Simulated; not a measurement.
## C6H10Zr (charge −1): single-point calculation

C6H10Zr (Zr(C5H4Me)H3), charge −1, multiplicity 2, computed with UKS LC-wPBE/def2-SVP.

The geometry comes from this level: PBE-D4/def2-SVP.

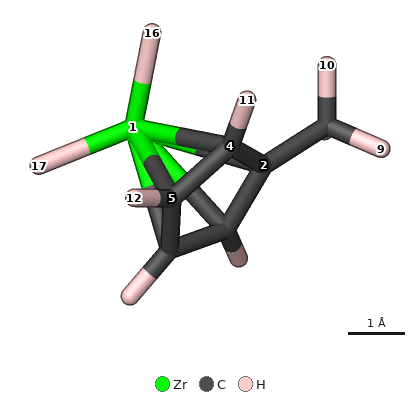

**Figure 1.** The structure (stick view, seen at a tilt; atoms are numbered from 1 in the order of the input). Sticks mark near contacts. Bond lengths as drawn: C–C 1.42 to 1.50 Å, C–H 1.10 to 1.11 Å, C–Zr 2.47 to 2.49 Å and H–Zr 1.87 to 1.88 Å.

**Input file**
```yaml
crystal:
  periodic: [false, false, false]
  atoms:
    - {symbol: Zr, position_ang: [-0.321084, -0.435542, -1.583625]}
    - {symbol: C, position_ang: [0.374630, 0.505954, 0.614811]}
    - {symbol: C, position_ang: [1.272234, 1.707170, 0.654091]}
    - {symbol: C, position_ang: [-1.056206, 0.518470, 0.587690]}
    - {symbol: C, position_ang: [-1.512550, -0.834187, 0.543411]}
    - {symbol: C, position_ang: [-0.372968, -1.687395, 0.549652]}
    - {symbol: C, position_ang: [0.792283, -0.862046, 0.590611]}
    - {symbol: H, position_ang: [2.247287, 1.499911, 0.171742]}
    - {symbol: H, position_ang: [1.474449, 2.002449, 1.706097]}
    - {symbol: H, position_ang: [0.808904, 2.578176, 0.150129]}
    - {symbol: H, position_ang: [-1.686766, 1.414682, 0.602399]}
    - {symbol: H, position_ang: [-2.557988, -1.161848, 0.479757]}
    - {symbol: H, position_ang: [-0.391186, -2.782814, 0.502081]}
    - {symbol: H, position_ang: [1.832271, -1.208894, 0.601310]}
    - {symbol: H, position_ang: [1.506290, -0.448182, -2.002536]}
    - {symbol: H, position_ang: [-1.181710, 1.171444, -2.019962]}
    - {symbol: H, position_ang: [-1.227891, -1.977359, -2.147648]}
basis:
  gaussian: {orbitals: def2-SVP, fitting: {mean_field: def2-universal-jkfit}}
total_charge: -1
magnetization: {spin_polarized: true, initial_magnetization: 1}
hamiltonian: {xc: {name: LC-wPBE}}
accuracy: high
```

Run on 2 CPU threads, shared host.

Launched with:
```bash
dft run in.yaml --threads 2 --pin off --events-out ev --progress --plain --max-ram 20480MiB --backend cpu
```

**Output**
```
Functional definition: LC-wPBE
  name "LC-wPBE"
  cite "Vydrov & Scuseria, J. Chem. Phys. 125, 234109 (2006) doi:10.1063/1.2409292"
  cite "Heyd & Scuseria, J. Chem. Phys. 120, 7274 (2004) doi:10.1063/1.1668634"
  cite "Ernzerhof & Perdew, J. Chem. Phys. 109, 3313 (1998) doi:10.1063/1.476928"
  cite "Perdew, Burke & Ernzerhof, Phys. Rev. Lett. 77, 3865 (1996) doi:10.1103/PhysRevLett.77.3865"
  parent pbe
  parameter omega = 0.4/bohr
  exchange = pbe_x_sr(omega) + exact_x_lr(omega)
  correlation = pbe_c
885 factors; integrals over basis functions are off by at most 3.0e-1 eV
885 factors; integrals over basis functions are off by at most 2.0e-5 eV
mean field evaluation 1: about -7654.1557 eV, gradient 1.7e1 eV
mean field evaluation 2: about -7655.9741 eV, gradient 9.3e0 eV
mean field evaluation 4: about -7656.4282 eV, gradient 1.2e0 eV
mean field evaluation 8: about -7656.4557 eV, gradient 1.2e-1 eV
mean field evaluation 16: about -7656.4564 eV, gradient 5.6e-3 eV
mean field evaluation 32: about -7656.4345 eV, gradient 9.5e-2 eV
mean field -7656.45647399 eV, -281.3695856864 hartree, gradient 1.7e-8 eV, S^2 0.757313; 4 other end points of the search recorded, 0 dependent functions left out
reference -7656.45647399 eV, -281.3695856864 hartree; 30, 29 occupied and 135, 136 virtual orbitals, 885 factors
Total energy: -7656.45647399 eV, -281.3695856864 hartree
```

**Summary**

```tsv
quantity	value
outcome	converged
total energy	−7656.4565 eV
⟨S²⟩	0.757
SCF solution under orbital rotations	stable
wall time	40 s (CPU time 77 s)
peak memory	0.83 GiB
```

Hardware used: 2 threads of AMD EPYC 7R13. The machine was shared, and the program was a development build.
